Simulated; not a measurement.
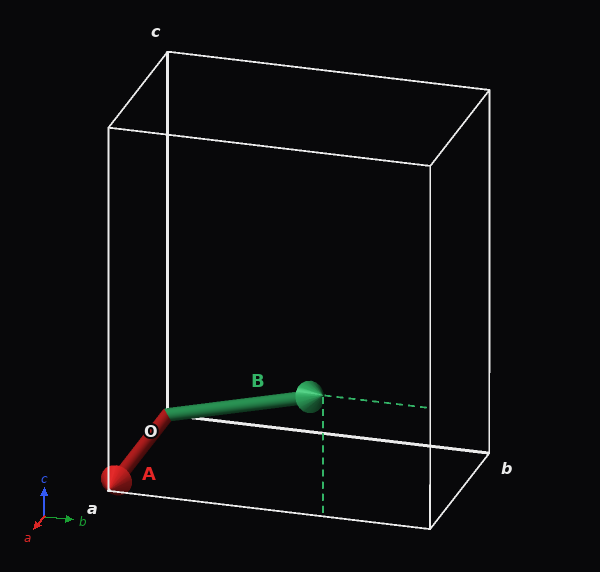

For Na2S, coordinates from a relaxation with DFT PBE, scalar-relativistic, plane waves, PAW: each arrow starts at a corner of the unit cell and ends on its surface; where a tip isn't a corner, dashed lines run from it parallel to the axes. Symmetry computed with spglib at a tolerance of 0.002 Å; standard conventional cell.

a = 4.331 Å, b = 7.171 Å, c = 8.407 Å, α = 90.00°, β = 90.08°, γ = 90.00°.

Give [uvw] of each arrow.

Answer. Arrow A runs from (0, 0, 0) to (1, 0, 0), so [1 0 0]; Arrow B runs from (0, 0, 0) to (1, 2/3, 1/3), so [3 2 1].

How long is the vector ua + vb + wc in each case, and what angles do the directions make?

Answer. A 4.331 Å; B 21.091 Å. A–B: 52.0°.
